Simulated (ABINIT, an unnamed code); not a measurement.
# Lattice dynamics of BaSi2 (P-3m1) in two programs, part 3 of 4

Aim: the phonon dispersion of BaSi2 (P-3m1), checked by a second program.

ABINIT 10.8.3; DFT PBEsol, scalar-relativistic, plane waves, PseudoDojo norm-conserving pseudopotentials.

So far. Step 3 (Relaxation): The volume changes by -2.7 % in this run and stands -2.7 % from the first cell. Step 5 (Linear response at Γ): The acoustic modes at Γ come out as far as 1.9 cm⁻¹ from zero, where they should vanish, a small numerical error. The relaxed cell has a = 4.045, c = 5.192 Å (conventional setting).

## (7) Dispersion

anaddb transforms the dynamical matrices to force constants and back along the path; points of the mesh come back as solved, but for the sum rule and, in polar crystals, the LO-TO term at Γ; the rest is interpolation.

Contents of anaddb.abi:

```
ddb_filepath "all_DDB"
output_file "anaddb.abo"
outdata_prefix "anaddb"
ifcflag 1
ngqpt 3 3 2
nqshft 1
q1shft 0.0 0.0 0.0
asr 1
chneut 0
dipdip 0
dipquad 0
quadquad 0
enunit 0
eivec 0
nph1l 93
qph1l 
    0.0 0.0 0.0 1.0
    0.05 0.0 0.0 1.0
    0.1 0.0 0.0 1.0
    0.15 0.0 0.0 1.0
    0.2 0.0 0.0 1.0
    0.25 0.0 0.0 1.0
    0.3 0.0 0.0 1.0
    0.35 0.0 0.0 1.0
    0.4 0.0 0.0 1.0
    0.45 0.0 0.0 1.0
    0.5 0.0 0.0 1.0
    0.48333333 0.03333333 0.0 1.0
    0.46666667 0.06666667 0.0 1.0
    0.45 0.1 0.0 1.0
    0.43333333 0.13333333 0.0 1.0
    0.41666667 0.16666667 0.0 1.0
    0.4 0.2 0.0 1.0
    0.38333333 0.23333333 0.0 1.0
    0.36666667 0.26666667 0.0 1.0
    0.35 0.3 0.0 1.0
    0.33333333 0.33333333 0.0 1.0
    0.3 0.3 0.0 1.0
    0.26666667 0.26666667 0.0 1.0
    0.23333333 0.23333333 0.0 1.0
    0.2 0.2 0.0 1.0
    0.16666667 0.16666667 0.0 1.0
    0.13333333 0.13333333 0.0 1.0
    0.1 0.1 0.0 1.0
    0.06666667 0.06666667 0.0 1.0
    0.03333333 0.03333333 0.0 1.0
    0.0 0.0 0.0 1.0
    0.0 0.0 0.05 1.0
    0.0 0.0 0.1 1.0
    0.0 0.0 0.15 1.0
    0.0 0.0 0.2 1.0
    0.0 0.0 0.25 1.0
    0.0 0.0 0.3 1.0
    0.0 0.0 0.35 1.0
    0.0 0.0 0.4 1.0
    0.0 0.0 0.45 1.0
    0.0 0.0 0.5 1.0
    0.05 0.0 0.5 1.0
    0.1 0.0 0.5 1.0
    0.15 0.0 0.5 1.0
    0.2 0.0 0.5 1.0
    0.25 0.0 0.5 1.0
    0.3 0.0 0.5 1.0
    0.35 0.0 0.5 1.0
    0.4 0.0 0.5 1.0
    0.45 0.0 0.5 1.0
    0.5 0.0 0.5 1.0
    0.48333333 0.03333333 0.5 1.0
    0.46666667 0.06666667 0.5 1.0
    0.45 0.1 0.5 1.0
    0.43333333 0.13333333 0.5 1.0
    0.41666667 0.16666667 0.5 1.0
    0.4 0.2 0.5 1.0
    0.38333333 0.23333333 0.5 1.0
    0.36666667 0.26666667 0.5 1.0
    0.35 0.3 0.5 1.0
    0.33333333 0.33333333 0.5 1.0
    0.3 0.3 0.5 1.0
    0.26666667 0.26666667 0.5 1.0
    0.23333333 0.23333333 0.5 1.0
    0.2 0.2 0.5 1.0
    0.16666667 0.16666667 0.5 1.0
    0.13333333 0.13333333 0.5 1.0
    0.1 0.1 0.5 1.0
    0.06666667 0.06666667 0.5 1.0
    0.03333333 0.03333333 0.5 1.0
    0.0 0.0 0.5 1.0
    0.5 0.0 0.5 1.0
    0.5 0.0 0.45 1.0
    0.5 0.0 0.4 1.0
    0.5 0.0 0.35 1.0
    0.5 0.0 0.3 1.0
    0.5 0.0 0.25 1.0
    0.5 0.0 0.2 1.0
    0.5 0.0 0.15 1.0
    0.5 0.0 0.1 1.0
    0.5 0.0 0.05 1.0
    0.5 0.0 0.0 1.0
    0.33333333 0.33333333 0.5 1.0
    0.33333333 0.33333333 0.45 1.0
    0.33333333 0.33333333 0.4 1.0
    0.33333333 0.33333333 0.35 1.0
    0.33333333 0.33333333 0.3 1.0
    0.33333333 0.33333333 0.25 1.0
    0.33333333 0.33333333 0.2 1.0
    0.33333333 0.33333333 0.15 1.0
    0.33333333 0.33333333 0.1 1.0
    0.33333333 0.33333333 0.05 1.0
    0.33333333 0.33333333 0.0 1.0
```

Contents of mrgddb.in:

```
all_DDB
merged
6
dfpt_gammao_DDB
dfpt_qo_DS1_DDB
dfpt_qo_DS2_DDB
dfpt_qo_DS3_DDB
dfpt_qo_DS4_DDB
dfpt_qo_DS5_DDB
```

On the command line:

```
$ mrgddb < mrgddb.in > mrgddb.log
$ OMP_NUM_THREADS=1 anaddb anaddb.abi > anaddb.log
```

anaddb.abo, the main output file:

```text
[banners, grids, parts of the stress and lines that vanish by symmetry left out]
-outvars_anaddb: echo values of input variables ----------------------

 Flags :
[...]
Phonon wavevector (reduced coordinates) :  0.00000  0.00000  0.00000
 Phonon energies in Hartree :
[...]
Phonon frequencies in cm-1    :
-  0.000000E+00  0.000000E+00  0.000000E+00  1.445017E+02  1.445017E+02
-  1.755736E+02  1.803003E+02  4.163169E+02  4.163169E+02
[...]
Phonon wavevector (reduced coordinates) :  0.05000  0.00000  0.00000
 Phonon energies in Hartree :
[...]
Phonon frequencies in cm-1    :
-  1.532538E+01  1.623974E+01  2.572251E+01  1.450702E+02  1.451179E+02
-  1.757817E+02  1.817757E+02  4.155136E+02  4.155319E+02
[...]
Phonon wavevector (reduced coordinates) :  0.10000  0.00000  0.00000
 Phonon energies in Hartree :
[...]
Phonon frequencies in cm-1    :
-  2.997191E+01  3.170048E+01  4.942776E+01  1.468088E+02  1.468784E+02
-  1.763233E+02  1.863537E+02  4.130725E+02  4.132438E+02
[...]
Phonon wavevector (reduced coordinates) :  0.15000  0.00000  0.00000
 Phonon energies in Hartree :
[...]
Phonon frequencies in cm-1    :
-  4.340209E+01  4.573686E+01  6.906473E+01  1.495214E+02  1.497413E+02
-  1.769491E+02  1.945009E+02  4.089077E+02  4.096522E+02
[...]
Phonon wavevector (reduced coordinates) :  0.20000  0.00000  0.00000
 Phonon energies in Hartree :
[...]
Phonon frequencies in cm-1    :
-  5.529273E+01  5.793186E+01  8.303440E+01  1.526345E+02  1.536497E+02
-  1.773107E+02  2.067404E+02  4.028996E+02  4.050833E+02
[...]
Phonon wavevector (reduced coordinates) :  0.25000  0.00000  0.00000
 Phonon energies in Hartree :
[...]
Phonon frequencies in cm-1    :
-  6.550294E+01  6.811672E+01  9.111884E+01  1.557277E+02  1.579207E+02
-  1.770887E+02  2.229592E+02  3.949250E+02  3.999710E+02
  Phonon wavevector (reduced coordinates) :  0.30000  0.00000  0.00000
 Phonon energies in Hartree :
[...]
Phonon frequencies in cm-1    :
-  7.394176E+01  7.630871E+01  9.461859E+01  1.583582E+02  1.618507E+02
-  1.761311E+02  2.420854E+02  3.848935E+02  3.948211E+02
  Phonon wavevector (reduced coordinates) :  0.35000  0.00000  0.00000
 Phonon energies in Hartree :
[...]
Phonon frequencies in cm-1    :
-  8.035314E+01  8.260485E+01  9.552389E+01  1.602587E+02  1.649941E+02
-  1.745723E+02  2.626705E+02  3.727839E+02  3.901553E+02
  Phonon wavevector (reduced coordinates) :  0.40000  0.00000  0.00000
 Phonon energies in Hartree :
[...]
Phonon frequencies in cm-1    :
-  8.416458E+01  8.708889E+01  9.590286E+01  1.613999E+02  1.670988E+02
-  1.729063E+02  2.834739E+02  3.586900E+02  3.864478E+02
  Phonon wavevector (reduced coordinates) :  0.45000  0.00000  0.00000
 Phonon energies in Hartree :
[...]
Phonon frequencies in cm-1    :
-  8.537693E+01  8.978938E+01  9.680852E+01  1.619421E+02  1.679771E+02
-  1.718897E+02  3.034201E+02  3.429952E+02  3.840690E+02
  Phonon wavevector (reduced coordinates) :  0.50000  0.00000  0.00000
 Phonon energies in Hartree :
[...]
Phonon frequencies in cm-1    :
-  8.548477E+01  9.069349E+01  9.734430E+01  1.620920E+02  1.680562E+02
-  1.716802E+02  3.174421E+02  3.304239E+02  3.832500E+02
  Phonon wavevector (reduced coordinates) :  0.48333  0.03333  0.00000
 Phonon energies in Hartree :
[...]
Phonon frequencies in cm-1    :
-  8.520308E+01  9.050149E+01  9.719442E+01  1.630246E+02  1.680981E+02
-  1.717079E+02  3.170565E+02  3.302891E+02  3.831250E+02
  Phonon wavevector (reduced coordinates) :  0.46667  0.06667  0.00000
 Phonon energies in Hartree :
[...]
Phonon frequencies in cm-1    :
-  8.443387E+01  8.993901E+01  9.675979E+01  1.656349E+02  1.682215E+02
-  1.718598E+02  3.159394E+02  3.298792E+02  3.827587E+02
  Phonon wavevector (reduced coordinates) :  0.45000  0.10000  0.00000
 Phonon energies in Hartree :
[...]
Phonon frequencies in cm-1    :
-  8.337340E+01  8.904658E+01  9.607562E+01  1.684205E+02  1.690030E+02
-  1.727380E+02  3.142113E+02  3.291768E+02  3.821772E+02
[...]
Phonon wavevector (reduced coordinates) :  0.10000  0.00000  0.50000
 Phonon energies in Hartree :
[...]
Phonon frequencies in cm-1    :
-  7.168800E+01  8.007221E+01  8.131153E+01  1.318643E+02  1.411786E+02
-  1.732512E+02  1.801190E+02  4.126365E+02  4.131540E+02
  Phonon wavevector (reduced coordinates) :  0.15000  0.00000  0.50000
 Phonon energies in Hartree :
[...]
Phonon frequencies in cm-1    :
-  6.964913E+01  7.904169E+01  8.188857E+01  1.380377E+02  1.519335E+02
-  1.742067E+02  1.883623E+02  4.077217E+02  4.092058E+02
  Phonon wavevector (reduced coordinates) :  0.20000  0.00000  0.50000
 Phonon energies in Hartree :
[...]
Phonon frequencies in cm-1    :
-  7.039791E+01  7.825141E+01  8.297537E+01  1.449102E+02  1.593349E+02
-  1.753149E+02  2.024805E+02  4.008343E+02  4.042335E+02
  Phonon wavevector (reduced coordinates) :  0.25000  0.00000  0.50000
 Phonon energies in Hartree :
[...]
Phonon frequencies in cm-1    :
-  7.297660E+01  7.780535E+01  8.497991E+01  1.516026E+02  1.638758E+02
-  1.764022E+02  2.207625E+02  3.919905E+02  3.987359E+02
  Phonon wavevector (reduced coordinates) :  0.30000  0.00000  0.50000
 Phonon energies in Hartree :
[...]
Phonon frequencies in cm-1    :
-  7.548395E+01  7.766007E+01  8.851189E+01  1.574855E+02  1.670546E+02
-  1.772974E+02  2.408816E+02  3.812355E+02  3.932674E+02
  Phonon wavevector (reduced coordinates) :  0.35000  0.00000  0.50000
 Phonon energies in Hartree :
[...]
Phonon frequencies in cm-1    :
-  7.690373E+01  7.770517E+01  9.324074E+01  1.621790E+02  1.696004E+02
-  1.778551E+02  2.614639E+02  3.686555E+02  3.883738E+02
[...]
Phonon wavevector (reduced coordinates) :  0.33333  0.33333  0.05000
 Phonon energies in Hartree :
[...]
Phonon frequencies in cm-1    :
-  8.227158E+01  8.227158E+01  8.906010E+01  1.705751E+02  1.705751E+02
-  2.007680E+02  3.122066E+02  3.122066E+02  3.773310E+02
  Phonon wavevector (reduced coordinates) :  0.33333  0.33333  0.00000
 Phonon energies in Hartree :
[...]
Phonon frequencies in cm-1    :
-  8.174064E+01  8.174064E+01  8.904900E+01  1.704671E+02  1.704671E+02
-  2.008770E+02  3.121731E+02  3.121731E+02  3.774284E+02
-
```

Read from the output:

```yaml
lowest_frequency_on_the_path: 0 cm⁻¹
```

Anaddb. Phonon branches along the path, in cm⁻¹:

| point | branch 1 | branch 2 | branch 3 | branch 4 | branch 5 | branch 6 | branch 7 | branch 8 | branch 9 |
| --- | --- | --- | --- | --- | --- | --- | --- | --- | --- |
| Γ | 0 | 0 | 0 | 144 | 144 | 176 | 180 | 416 | 416 |
| M | 86 | 91 | 97 | 162 | 168 | 172 | 317 | 330 | 383 |
| K | 82 | 82 | 89 | 170 | 170 | 201 | 312 | 312 | 377 |
| Γ | 0 | 0 | 0 | 144 | 144 | 176 | 180 | 416 | 416 |
| A | 77 | 81 | 81 | 126 | 126 | 172 | 175 | 417 | 417 |
| L | 78 | 78 | 102 | 168 | 174 | 178 | 315 | 326 | 381 |
| H | 90 | 100 | 100 | 175 | 175 | 196 | 314 | 314 | 373 |
| A | 77 | 81 | 81 | 126 | 126 | 172 | 175 | 417 | 417 |
| jump to L | 78 | 78 | 102 | 168 | 174 | 178 | 315 | 326 | 381 |
| M | 86 | 91 | 97 | 162 | 168 | 172 | 317 | 330 | 383 |
| jump to H | 90 | 100 | 100 | 175 | 175 | 196 | 314 | 314 | 373 |
| K | 82 | 82 | 89 | 170 | 170 | 201 | 312 | 312 | 377 |

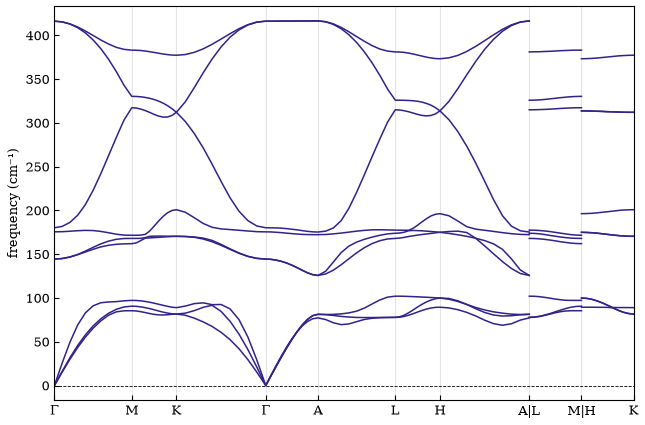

Phonon branches along the path.

All branches are real along the path.

## (8) Density of states

Sums over the zone need many more wavevectors than were solved, so the interpolation is sampled on a dense mesh.

Contents of anaddb.abi:

```
ddb_filepath "all_DDB"
output_file "anaddb.abo"
outdata_prefix "anaddb"
ifcflag 1
ngqpt 3 3 2
nqshft 1
q1shft 0.0 0.0 0.0
asr 1
chneut 0
dipdip 0
dipquad 0
quadquad 0
prtdos 2
ng2qpt 13 13 9
dosdeltae 4.5563e-06
ntemper 11
temperinc 100.0
tempermin 0.0
```

On the command line:

```
$ OMP_NUM_THREADS=1 anaddb anaddb.abi > anaddb.log
```

anaddb.abo, the main output file:

```text
-outvars_anaddb: echo values of input variables ----------------------

 Flags :
     ifcflag         1
 Miscellaneous information :
         asr         1
      chneut         0
 Interatomic Force Constants Inputs :
      dipdip         0
     dipquad         0
    quadquad         0
      ifcana         0
      ifcout         0
 Description of grid 1 :
        brav         1
       ngqpt         3         3         2
      nqshft         1
      q1shft
                     0.00000000E+00  0.00000000E+00  0.00000000E+00
 Phonon DOS information :
   dosdeltae  4.55630000E-06
    dossmear  4.55633525E-06
 Description of grid 2 (Fourier interp. or BZ sampling):
      ng2qpt        13        13         9
      ngrids         4
      q2shft         0.00000000E+00  0.00000000E+00  0.00000000E+00

================================================================================

 read the DDB information and perform some checks

  ==== Info on the Cryst% object ====
 Real(R)+Recip(G) space primitive vectors, cartesian coordinates (Bohr,Bohr^-1):
 R(1)=  7.6434749  0.0000000  0.0000000  G(1)=  0.1308305  0.0755351  0.0000000
 R(2)= -3.8217374  6.6194434  0.0000000  G(2)=  0.0000000  0.1510701  0.0000000
 R(3)=  0.0000000  0.0000000  9.8109918  G(3)=  0.0000000  0.0000000  0.1019265
 Unit cell volume ucvol=  4.9639252E+02 bohr^3
 Angles (23,13,12)=  9.00000000E+01  9.00000000E+01  1.20000000E+02 degrees
 Time-reversal symmetry is present
 Reduced atomic positions [iatom, xred, symbol]:
    1)    0.0000000  0.0000000  0.0000000  Ba
    2)    0.3333333  0.6666667  0.4439354  Si
    3)    0.6666667  0.3333333  0.5560646  Si

 DDB file with 6 blocks has been read.

================================================================================

 Calculation of the interatomic forces

       Homogeneous q point set in the B.Z.
 Grid q points  :       18
  1)   0.00000000E+00  0.00000000E+00  0.00000000E+00
  2)   3.33333333E-01  0.00000000E+00  0.00000000E+00
  3)  -3.33333333E-01  0.00000000E+00  0.00000000E+00
  4)   0.00000000E+00  3.33333333E-01  0.00000000E+00
  5)   3.33333333E-01  3.33333333E-01  0.00000000E+00
  6)  -3.33333333E-01  3.33333333E-01  0.00000000E+00
  7)   0.00000000E+00 -3.33333333E-01  0.00000000E+00
  8)   3.33333333E-01 -3.33333333E-01  0.00000000E+00
  9)  -3.33333333E-01 -3.33333333E-01  0.00000000E+00
 10)   0.00000000E+00  0.00000000E+00  5.00000000E-01
 11)   3.33333333E-01  0.00000000E+00  5.00000000E-01
 12)  -3.33333333E-01  0.00000000E+00  5.00000000E-01
 13)   0.00000000E+00  3.33333333E-01  5.00000000E-01
 14)   3.33333333E-01  3.33333333E-01  5.00000000E-01
 15)  -3.33333333E-01  3.33333333E-01  5.00000000E-01
 16)   0.00000000E+00 -3.33333333E-01  5.00000000E-01
 17)   3.33333333E-01 -3.33333333E-01  5.00000000E-01
 18)  -3.33333333E-01 -3.33333333E-01  5.00000000E-01

 The interatomic forces have been obtained

================================================================================

 Calculation of phonon density of states

 Average speed of sound partial sums:     0.1626054982E-02 (at units)
-                                   =           3.5573 [km/s]

 Debye frequency from partial sums:     0.8004676895E-03 (Ha)
-                                 =     0.5266824385E+01 (THz)
-Debye temperature from partial sums:     0.2527677045E+03 (K)

 Average speed of sound:     0.1681017620E-02 (at units)
-                      =           3.6775 [km/s]

 Debye frequency from DOS:     0.8275244717E-03 (Ha)
-                        =     0.5444849460E+01 (THz)
-Debye temperature from DOS:     0.2613115606E+03 (K)

-
```

Read from the output:

| Item | Value |
| --- | --- |
| share of modes beyond 3i cm⁻¹ on the dense interpolated mesh | 0 |
| zero-point energy per atom | 36.53 meV |
| heat capacity at 300 K | 22.76 J/(mol atoms K) |
| vibrational entropy at 300 K | 31.94 J/(mol atoms K) |

The phonon density of states has structure finer than the step of the table below, so its rows give means over 25 cm⁻¹, whole bins alone (the curve runs from -30 to 447 cm⁻¹). Peaks (cm⁻¹: height): 87.0: 0.120, 177.0: 0.171, 381.0: 0.0644.

Tetrahedra. Table of phonon density of states by wavenumber; means over each step:

| wavenumber (cm⁻¹) | phonon density of states (1/cm⁻¹/cell) |
| --- | --- |
| 0 | 2.8e-5 |
| 25 | 0.00125 |
| 50 | 0.00856 |
| 75 | 0.0653 |
| 100 | 0.0441 |
| 125 | 0.00147 |
| 150 | 0.0264 |
| 175 | 0.0885 |
| 200 | 0.00936 |
| 225 | 0.00532 |
| 250 | 0.00635 |
| 275 | 0.00815 |
| 300 | 0.0127 |
| 325 | 0.00832 |
| 350 | 0.0108 |
| 375 | 0.0299 |
| 400 | 0.0277 |
| 425 | 0.00293 |

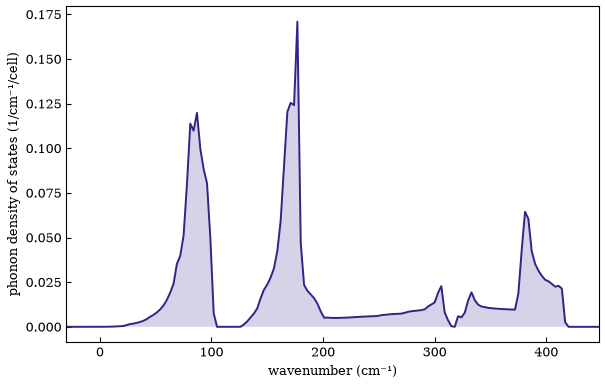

Phonon density of states against wavenumber.

Harmonic thermodynamic functions per atom, summed over the density of states scaled to three modes an atom; melting is ignored. Thermodynamic functions:

| T (K) | F_vib (meV/atom) | S (J/mol-atom/K) | C_V (J/mol-atom/K) |
| --- | --- | --- | --- |
| 0 | 36.53 | 0 | 0 |
| 50 | 36.01 | 3.462 | 7.048 |
| 100 | 32.31 | 10.83 | 14.33 |
| 200 | 14.36 | 23.1 | 20.61 |
| 300 | -14.39 | 31.94 | 22.76 |
| 400 | -51.1 | 38.62 | 23.65 |
| 500 | -93.98 | 43.95 | 24.1 |
| 600 | -141.9 | 48.37 | 24.35 |
| 700 | -194 | 52.13 | 24.5 |
| 800 | -249.8 | 55.41 | 24.6 |
| 900 | -308.8 | 58.32 | 24.67 |
| 1000 | -370.6 | 60.92 | 24.73 |

At 300 K the heat capacity has reached 91 % of the Dulong-Petit value.

(Continued in part 4 of 4.)

[Host names and launcher messages were left out of these logs when they were recorded.]

[Logs are printed without paths, hosts, clocks, repeated set-up lines and the standing remarks that a program may print on its own settings, such as how far it seeks lower states.]

[Hosts, paths, dates, database ids (printed as entryN), source tags and the programs' standing remarks are cut or masked in the printed files.]
